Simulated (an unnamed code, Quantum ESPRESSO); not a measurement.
# NaCl (Pm-3m): phonons by level of theory, part 2 of 3

Wanted: the same phonon run on NaCl (Pm-3m) at several levels.

Quantum ESPRESSO 7.5; DFT LDA, scalar-relativistic, plane waves, PseudoDojo norm-conserving pseudopotentials.

So far. Step 2 (A first look): A gap of 3.6 eV opens on this mesh, so the crystal is taken as an insulator; the start stands at -3.0 GPa. Step 4 (Self-consistent run for the response): The cell stands at -0.005 GPa, close enough for phonons.

**5. Linear response at Γ**

At q = 0 one unit cell holds all displacements; symmetry groups them into irreducible representations that are solved one by one. The response to a field gives ε∞ and the Born charges, which polar modes need.

Input file ph.in:

```
phonons
&INPUTPH
  prefix = 'x'
  outdir = './tmp'
  fildyn = 'g.dyn'
  tr2_ph = 1.0d-18
  epsil  = .true.
/
0.000000000000 0.000000000000 0.000000000000
```

The run is started by

```bash
OMP_NUM_THREADS=1 mpirun -n 2 ph.x -nk 2 -in ph.in > ph.out
```

The program printed:

```text
[banners, grids, parts of the stress and lines that vanish by symmetry left out]
[banner, memory and clock lines left out]
Program PHONON v.7.5

     ./tmp/x.save/

     IMPORTANT: XC functional enforced from input :
     Exchange-correlation= PW
                           (   1   4   0   0   0   0   0)
     Any further DFT definition will be discarded
     Please, verify this is what you really want

     G-vector sticks info

     Reading collected, re-writing distributed wavefunctions in ./tmp/

     Number and degeneracy of irreps per q-point
       N         xq(1)         xq(2)         xq(3)   N irreps
       1   0.000000000   0.000000000   0.000000000       2
        3   3

     Calculation of q =    0.0000000   0.0000000   0.0000000

     phonons

     bravais-lattice index     =            0
     lattice parameter (alat)  =       6.3672  a.u.
     unit-cell volume          =     258.1312 (a.u.)^3
     number of atoms/cell      =            2
     number of atomic types    =            2
     kinetic-energy cut-off    =      88.0000  Ry
     charge density cut-off    =     352.0000  Ry
     convergence threshold     =      1.0E-18
     beta                      =       0.7000
     number of iterations used =            4
     Exchange-correlation= PW
                           (   1   4   0   0   0   0   0)

     celldm(1)=    6.36718  celldm(2)=    0.00000  celldm(3)=    0.00000
     celldm(4)=    0.00000  celldm(5)=    0.00000  celldm(6)=    0.00000

     crystal axes: (cart. coord. in units of alat)
               a(1) = (  1.0000  0.0000  0.0000 )
               a(2) = (  0.0000  1.0000  0.0000 )
               a(3) = (  0.0000  0.0000  1.0000 )

     reciprocal axes: (cart. coord. in units 2 pi/alat)
               b(1) = (  1.0000  0.0000  0.0000 )
               b(2) = (  0.0000  1.0000  0.0000 )
               b(3) = (  0.0000  0.0000  1.0000 )

     Atoms inside the unit cell:

     Cartesian axes

     site n.  atom      mass           positions (alat units)
        1  Na     22.9898   tau(    1) = (    0.00000    0.00000    0.00000  )
        2  Cl     35.4500   tau(    2) = (    0.50000    0.50000    0.50000  )

     Computing dynamical matrix for
                    q = (   0.0000000   0.0000000   0.0000000 )

     49 Sym.Ops. (with q -> -q+G )

     G cutoff =  361.4736  (  28671 G-vectors)     FFT grid: ( 40, 40, 40)
     number of k points=    35
                       cart. coord. in units 2pi/alat
        k(    1) = (   0.0000000   0.0000000   0.0000000), wk =   0.0039062
        k(    2) = (   0.0000000   0.0000000   0.1250000), wk =   0.0234375
        k(    3) = (   0.0000000   0.0000000   0.2500000), wk =   0.0234375
        [... further k-points left out ...]

     PseudoPot. # 1 for Na read from file:
     ./pseudo/Na.upf
     Pseudo is Norm-conserving, Zval =  9.0
     Using radial grid of 1968 points,  4 beta functions with:
                l(1) =   0
                l(2) =   0
                l(3) =   1
                l(4) =   1

     PseudoPot. # 2 for Cl read from file:
     ./pseudo/Cl.upf
     Pseudo is Norm-conserving + core correction, Zval =  7.0
     Using radial grid of 1016 points,  6 beta functions with:
                l(1) =   0
                l(2) =   0
                l(3) =   1
                l(4) =   1
                l(5) =   2
                l(6) =   2

     Mode symmetry, O_h (m-3m)  point group:

     Electric field:
     Dielectric constant
     Born effective charges as d Force / d E

     Atomic displacements:
     There are    2 irreducible representations

     Representation     1      3 modes -  To be done

     Representation     2      3 modes -  To be done

     Alpha used in Ewald sum =   2.8000

     Electric Fields Calculation

      iter #   1   av.it.:   6.2
      thresh= 1.000E-02 alpha_mix =  0.700 |ddv_scf|^2 =  1.780E-07

      iter #   2   av.it.:  11.3
      thresh= 4.219E-05 alpha_mix =  0.700 |ddv_scf|^2 =  2.503E-08

      iter #   3   av.it.:  11.1
      thresh= 1.582E-05 alpha_mix =  0.700 |ddv_scf|^2 =  1.242E-10

      iter #   4   av.it.:  11.4
      thresh= 1.114E-06 alpha_mix =  0.700 |ddv_scf|^2 =  1.269E-12

      iter #   5   av.it.:  11.3
      thresh= 1.127E-07 alpha_mix =  0.700 |ddv_scf|^2 =  4.684E-15

      iter #   6   av.it.:  11.6
      thresh= 6.844E-09 alpha_mix =  0.700 |ddv_scf|^2 =  2.819E-17

      iter #   7   av.it.:  12.3
      thresh= 5.310E-10 alpha_mix =  0.700 |ddv_scf|^2 =  1.601E-19

     End of electric fields calculation

          Dielectric constant in cartesian axis

          (       2.902395123       0.000000000       0.000000000 )
          (       0.000000000       2.902395123       0.000000000 )
          (       0.000000000       0.000000000       2.902395123 )

          Effective charges (d Force / dE) in cartesian axis without acoustic sum rule applied (asr)

           atom    1  Na    Mean Z*:        1.16941
      Ex  (        1.16941        0.00000        0.00000 )
      Ey  (        0.00000        1.16941        0.00000 )
      Ez  (        0.00000        0.00000        1.16941 )
           atom    2  Cl    Mean Z*:       -1.17115
      Ex  (       -1.17115        0.00000        0.00000 )
      Ey  (        0.00000       -1.17115        0.00000 )
      Ez  (        0.00000        0.00000       -1.17115 )

          Effective charges Sum: Mean:       -0.00174
             -0.00174        0.00000        0.00000
              0.00000       -0.00174        0.00000
              0.00000        0.00000       -0.00174

          Effective charges (d Force / dE) in cartesian axis with asr applied:
           atom    1  Na    Mean Z*:        1.17028
      E*x (        1.17028        0.00000        0.00000 )
      E*y (        0.00000        1.17028        0.00000 )
      E*z (        0.00000        0.00000        1.17028 )
           atom    2  Cl    Mean Z*:       -1.17028
      E*x (       -1.17028        0.00000        0.00000 )
      E*y (        0.00000       -1.17028        0.00000 )
      E*z (        0.00000        0.00000       -1.17028 )

     Representation #   1 modes #   1   2   3

     Self-consistent Calculation

      iter #   1   av.it.:   6.0
      thresh= 1.000E-02 alpha_mix =  0.700 |ddv_scf|^2 =  3.680E-07

      iter #   2   av.it.:  11.2
      thresh= 6.066E-05 alpha_mix =  0.700 |ddv_scf|^2 =  4.571E-08

      iter #   3   av.it.:  11.1
      thresh= 2.138E-05 alpha_mix =  0.700 |ddv_scf|^2 =  4.477E-10

      iter #   4   av.it.:  11.0
      thresh= 2.116E-06 alpha_mix =  0.700 |ddv_scf|^2 =  2.784E-12

      iter #   5   av.it.:  11.7
      thresh= 1.669E-07 alpha_mix =  0.700 |ddv_scf|^2 =  1.821E-14

      iter #   6   av.it.:  11.7
      thresh= 1.349E-08 alpha_mix =  0.700 |ddv_scf|^2 =  8.087E-17

      iter #   7   av.it.:  11.8
      thresh= 8.993E-10 alpha_mix =  0.700 |ddv_scf|^2 =  9.228E-19

     End of self-consistent calculation

     Convergence has been achieved

     Representation #   2 modes #   4   5   6

     Self-consistent Calculation

      iter #   1   av.it.:   7.3
      thresh= 1.000E-02 alpha_mix =  0.700 |ddv_scf|^2 =  1.654E-06

      iter #   2   av.it.:  11.6
      thresh= 1.286E-04 alpha_mix =  0.700 |ddv_scf|^2 =  2.416E-08

      iter #   3   av.it.:  11.7
      thresh= 1.554E-05 alpha_mix =  0.700 |ddv_scf|^2 =  3.247E-09

      iter #   4   av.it.:  11.4
      thresh= 5.698E-06 alpha_mix =  0.700 |ddv_scf|^2 =  1.188E-11

      iter #   5   av.it.:  11.7
      thresh= 3.447E-07 alpha_mix =  0.700 |ddv_scf|^2 =  4.641E-14

      iter #   6   av.it.:  11.5
      thresh= 2.154E-08 alpha_mix =  0.700 |ddv_scf|^2 =  2.395E-16

      iter #   7   av.it.:  11.8
      thresh= 1.547E-09 alpha_mix =  0.700 |ddv_scf|^2 =  6.141E-18

      iter #   8   av.it.:  11.9
      thresh= 2.478E-10 alpha_mix =  0.700 |ddv_scf|^2 =  6.413E-21

     End of self-consistent calculation

     Convergence has been achieved

     Number of q in the star =    1
     List of q in the star:
          1   0.000000000   0.000000000   0.000000000

          Dielectric constant in cartesian axis

          (       2.902395123       0.000000000       0.000000000 )
          (       0.000000000       2.902395123       0.000000000 )
          (       0.000000000       0.000000000       2.902395123 )

          Effective charges (d Force / dE) in cartesian axis without acoustic sum rule applied (asr)

           atom    1  Na    Mean Z*:        1.16941
      Ex  (        1.16941        0.00000        0.00000 )
      Ey  (        0.00000        1.16941        0.00000 )
      Ez  (        0.00000        0.00000        1.16941 )
           atom    2  Cl    Mean Z*:       -1.17115
      Ex  (       -1.17115        0.00000        0.00000 )
      Ey  (        0.00000       -1.17115        0.00000 )
      Ez  (        0.00000        0.00000       -1.17115 )

          Effective charges Sum: Mean:       -0.00174
             -0.00174        0.00000        0.00000
              0.00000       -0.00174        0.00000
              0.00000        0.00000       -0.00174

          Effective charges (d Force / dE) in cartesian axis with asr applied:
           atom    1  Na    Mean Z*:        1.17028
      E*x (        1.17028        0.00000        0.00000 )
      E*y (        0.00000        1.17028        0.00000 )
      E*z (        0.00000        0.00000        1.17028 )
           atom    2  Cl    Mean Z*:       -1.17028
      E*x (       -1.17028        0.00000        0.00000 )
      E*y (        0.00000       -1.17028        0.00000 )
      E*z (        0.00000        0.00000       -1.17028 )

     Diagonalizing the dynamical matrix

     q = (    0.000000000   0.000000000   0.000000000 )

 **************************************************************************
     freq (    1) =       0.356186 [THz] =      11.881087 [cm-1]
     freq (    2) =       0.356186 [THz] =      11.881087 [cm-1]
     freq (    3) =       0.356186 [THz] =      11.881087 [cm-1]
     freq (    4) =       3.427513 [THz] =     114.329515 [cm-1]
     freq (    5) =       3.427513 [THz] =     114.329515 [cm-1]
     freq (    6) =       3.427513 [THz] =     114.329515 [cm-1]
 **************************************************************************

     Mode symmetry, O_h (m-3m)  point group:

     freq (   1-   3) =         11.9  [cm-1]   --> T_1u G_15  G_4- I
     freq (   4-   6) =        114.3  [cm-1]   --> T_1u G_15  G_4- I
```

This step gave:

```
miss of the charge sum rule                                       : 0.001740 e
largest acoustic frequency at the zone centre before the sum rule : 11.88 cm⁻¹
highest optical zone-centre mode (no LO-TO term)                  : 114.3 cm⁻¹
lowest optical zone-centre mode                                   : 114.3 cm⁻¹
mean high-frequency dielectric constant                           : 2.902
largest Born charge in size (third of the trace)                  : 1.171 e
```

Born charge (rows field, columns displacement), before the sum rule (e), principal values of the symmetric part by kind of site:

| atom | atoms with these values | low | middle | high | mean |
| --- | --- | --- | --- | --- | --- |
| Na1 | 1 | 1.17 | 1.17 | 1.17 | 1.17 |
| Cl2 | 1 | -1.17 | -1.17 | -1.17 | -1.17 |

In full for Cl2:

```
-1.17  0.00  0.00
 0.00 -1.17  0.00
 0.00  0.00 -1.17
```

High-frequency dielectric tensor:

```
2.90 0.00 0.00
0.00 2.90 0.00
0.00 0.00 2.90
```

The acoustic modes at Γ come out as far as 11.9 cm⁻¹ from zero, where they should vanish, a sizeable error of basis and grid; the Born charges miss their sum rule by 0.0017 e, which is good.

**6. Zone-centre analysis**

A rigid shift of the crystal must cost nothing, but grids and finite bases break this; the acoustic sum rule is imposed before the matrix is diagonalised again. With Born charges the intensities follow, and the static dielectric tensor.

Input file dynmat.in:

```
&INPUT
  fildyn = 'g.dyn'
  asr    = 'simple'
  fileig = 'dynmat.eig'
  lperm  = .true.
/
```

The run is started by

```bash
dynmat.x -in dynmat.in > dynmat.out
```

The program printed:

```text
[banner, memory and clock lines left out]
Program DYNMAT v.7.5

     Reading Dynamical Matrix from file g.dyn
     ...Force constants read
     ...epsilon and Z* read
     A direction for q was not specified:TO-LO splitting will be absent

     Polarizability (A^3 units)
     multiply by 0.611946 for Clausius-Mossotti correction
         5.790748    0.000000    0.000000
         0.000000    5.790748    0.000000
         0.000000    0.000000    5.790748

     IR activities are in (D/A)^2/amu units

# mode   [cm-1]    [THz]      IR
    1     -0.00   -0.0000    0.0000
    2     -0.00   -0.0000    0.0000
    3     -0.00   -0.0000    0.0000
    4    113.34    3.3979    2.2657
    5    113.34    3.3979    2.2657
    6    113.34    3.3979    2.2657

Electronic dielectric permittivity tensor (relative, adimensional)
         2.902395    0.000000    0.000000
         0.000000    2.902395    0.000000
         0.000000    0.000000    2.902395

 ... with zone-center polar mode contributions
        12.736377    0.000000    0.000000
         0.000000   12.736377    0.000000
         0.000000    0.000000   12.736377
```

This step gave:

```yaml
highest_optical_zone_centre_mode_no_lo_to_term: 113.3 cm⁻¹
lowest_optical_zone_centre_mode: 113.3 cm⁻¹
mean_static_dielectric_constant: 12.74
```

Unit eigenvectors of the mass-weighted matrix after the sum rule; no LO-TO term. The modes at Γ (shares of kinetic energy by element, %):

| mode | frequency (cm⁻¹) | symmetry | Na % | Cl % |
| --- | --- | --- | --- | --- |
| 1 | 0.0 | acoustic | 39 | 61 |
| 2 | 0.0 | acoustic | 39 | 61 |
| 3 | 0.0 | acoustic | 39 | 61 |
| 4 | 113.3 | T1u | 61 | 39 |
| 5 | 113.3 | T1u | 61 | 39 |
| 6 | 113.3 | T1u | 61 | 39 |

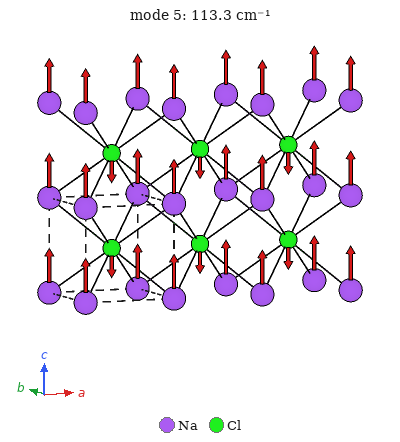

Displacement patterns of mode 5 at Γ; arrows are exaggerated. 3×1×2 cells are drawn. Some periodic images of atoms are drawn too.

Degenerate modes summed, no LO-TO term. Infrared lines, with heights relative to the strongest:

| position (cm⁻¹) | lines merged | label | IR intensity, relative |
| --- | --- | --- | --- |
| 113 | 3 | T1u | 100 |

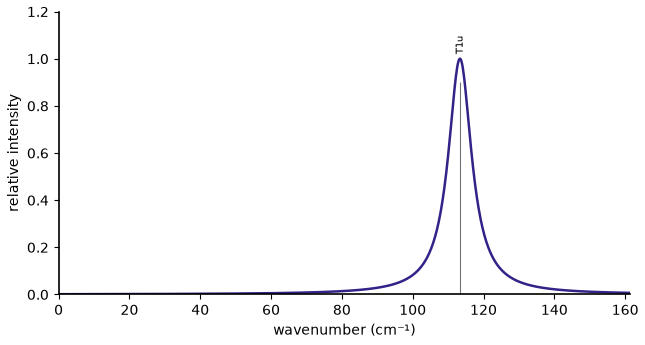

The infrared spectrum, broadened with Lorentzians of width 8 cm⁻¹; bars mark the lines.

Static dielectric tensor (ions relaxed, fixed cell):

```
12.74  0.00  0.00
 0.00 12.74  0.00
 0.00  0.00 12.74
```

The rule also moves an optical mode by 1.0 cm⁻¹.

**7. Modes along a direction of q (1 0 0)**

A longitudinal polar mode sets up a macroscopic field that stiffens it; the term hangs on the direction from which q goes to zero.

Input file dynmat.in:

```
&INPUT
  fildyn = 'g.dyn'
  asr    = 'simple'
  fileig = 'dynmat.eig'
  q(1)   = 1.0
  q(2)   = 0.0
  q(3)   = 0.0
/
```

The run is started by

```bash
dynmat.x -in dynmat.in > dynmat.out
```

The program printed:

```text
[banner, memory and clock lines left out]
Program DYNMAT v.7.5

     Reading Dynamical Matrix from file g.dyn
     ...Force constants read
     ...epsilon and Z* read

     Polarizability (A^3 units)
     multiply by 0.611946 for Clausius-Mossotti correction
         5.790748    0.000000    0.000000
         0.000000    5.790748    0.000000
         0.000000    0.000000    5.790748

     IR activities are in (D/A)^2/amu units

# mode   [cm-1]    [THz]      IR
    1     -0.00   -0.0000    0.0000
    2     -0.00   -0.0000    0.0000
    3     -0.00   -0.0000    0.0000
    4    113.34    3.3979    2.2657
    5    113.34    3.3979    2.2657
    6    237.43    7.1180    2.2657
```

Numbers from this step:

```yaml
highest_mode_moved_by_the_lo_to_term: 237.4 cm⁻¹
```

Zone-centre frequencies as printed; negative means imaginary. Modes:

| mode | frequency (cm⁻¹) |
| --- | --- |
| 1 | 0 |
| 2 | 0 |
| 3 | 0 |
| 4 | 113.3 |
| 5 | 113.3 |
| 6 | 237.4 |

The field moves one mode, from 113 to 237 cm⁻¹; the others stay.

**8. Relaxing the cell and atoms, LDA, JTH PAW**

Each level has its own equilibrium cell, and frequencies belong to that cell.

The potential files change with the level, under the same file names as before.

This step: DFT LDA, scalar-relativistic, plane waves, JTH PAW pseudopotentials (Quantum ESPRESSO 7.5).

Input file relax.in:

```
&CONTROL
  calculation   = 'vc-relax'
  prefix        = 'x'
  outdir        = './tmp'
  pseudo_dir    = './pseudo'
  tprnfor       = .true.
  tstress       = .true.
  forc_conv_thr = 2.0d-05
  etot_conv_thr = 1.0d-07
  nstep         = 40
/
&SYSTEM
  ibrav       = 0
  nat         = 2
  ntyp        = 2
  ecutwfc     = 50.0
  ecutrho     = 250.0
  occupations = 'fixed'
  nbnd        = 10
/
&ELECTRONS
  conv_thr         = 1.0d-11
  mixing_beta      = 0.7
  electron_maxstep = 100
/
&IONS
/
&CELL
  press_conv_thr = 0.2
/
ATOMIC_SPECIES
 Na     22.9898  Na.upf
 Cl     35.4500  Cl.upf
CELL_PARAMETERS angstrom
     3.369364080    0.000000000    0.000000000
     0.000000000    3.369364080    0.000000000
     0.000000000    0.000000000    3.369364080
ATOMIC_POSITIONS crystal
 Na     0.000000000   0.000000000   0.000000000
 Cl     0.500000000   0.500000000   0.500000000
K_POINTS automatic
 6 6 6 0 0 0
```

The run is started by

```bash
OMP_NUM_THREADS=1 mpirun -n 2 pw.x -nk 2 -in relax.in > relax.out
```

The program printed:

```text
[banners, grids, parts of the stress and lines that vanish by symmetry left out]
[banner, memory and clock lines left out]
Program PWSCF v.7.5

[...]
kinetic-energy cutoff     =      50.0000  Ry
     charge density cutoff     =     250.0000  Ry
     scf convergence threshold =      1.0E-11
[...]
energy convergence thresh.=      1.0E-07
     force convergence thresh. =      2.0E-05
     press convergence thresh. =      2.0E-01
     Exchange-correlation= SLA PW NOGX NOGC
                           (   1   4   0   0   0   0   0)
[...]
48 Sym. Ops., with inversion, found
[...]
number of k points=    20
[...]
End of self-consistent calculation
[...]
highest occupied, lowest unoccupied level (ev):     3.3014    7.2982
!    total energy              =    -184.65027481 Ry
[...]
convergence has been achieved in  11 iterations
[...]
scf convergence threshold =      1.0E-13
[...]
press convergence thresh. =      2.0E-01
     Exchange-correlation= SLA PW NOGX NOGC
                           (   1   4   0   0   0   0   0)
[...]
48 Sym. Ops., with inversion, found
[...]
number of k points=    20
[...]
c_bands:  1 eigenvalues not converged
     c_bands:  1 eigenvalues not converged
[...]
End of self-consistent calculation
[...]
highest occupied, lowest unoccupied level (ev):     3.4768    7.5387
!    total energy              =    -184.65014754 Ry
[...]
convergence has been achieved in  13 iterations
[...]
atom    1 type  1   force =     0.00000000    0.00000000    0.00000000
     atom    2 type  2   force =     0.00000000    0.00000000    0.00000000
     Total force =     0.000000     Total SCF correction =     0.000000
[...]
total   stress  (Ry/bohr**3)                   (kbar)     P=       -0.05
[...]
XML data file, charge density, pseudopotentials, collected wavefunctions
```

Relaxation path:

| step | energy less that of the first step (eV) | largest force (eV/Å) | pressure (GPa) | volume (Å³) |
| --- | --- | --- | --- | --- |
| 1 | 0.0000 | 0.0000 | -0.61 | 38.25 |
| 2 | -0.0004 | 0.0000 | -0.50 | 38.13 |
| 3 | -0.0009 | 0.0000 | -0.33 | 37.95 |
| 4 | -0.0012 | 0.0000 | -0.07 | 37.69 |
| 5 | -0.0012 | 0.0000 | 0.00 | 37.62 |
| 6 | -0.0012 | 0.0000 | 0.00 | 37.62 |
| 7 | 0.0017 | 0.0000 | -0.01 | 37.62 |

| conventional cell, symmetrised | before | after | change |
| --- | --- | --- | --- |
| a (Å) | 3.369 | 3.351 | -0.6 % |
| b (Å) | 3.369 | 3.351 | -0.6 % |
| c (Å) | 3.369 | 3.351 | -0.6 % |
| volume (Å³/atom) | 19.13 | 18.81 | -1.7 % |

The relaxed structure:

```
Na Cl
1.0
     3.35065    0.00000    0.00000
     0.00000    3.35065    0.00000
     0.00000    0.00000    3.35065
Na Cl
1 1
Cartesian
  0.0000 0.0000 0.0000
  1.6753 1.6753 1.6753
```

Numbers from this step:

| Quantity | Value |
| --- | --- |
| volume per atom | 18.81 Å³ |
| gap on the k-mesh | 4.062 eV |

The volume changes by -1.7 % from the cell with which this run began.

(Part 2 of 3 ends here.)

[Host names and launcher messages were left out of these logs when they were recorded.]

[Logs are printed without paths, hosts, clocks, repeated set-up lines and the standing remarks that a program may print on its own settings, such as how far it seeks lower states.]

[Hosts, paths, dates, database ids (printed as entryN), source tags and the programs' standing remarks are cut or masked in the printed files.]
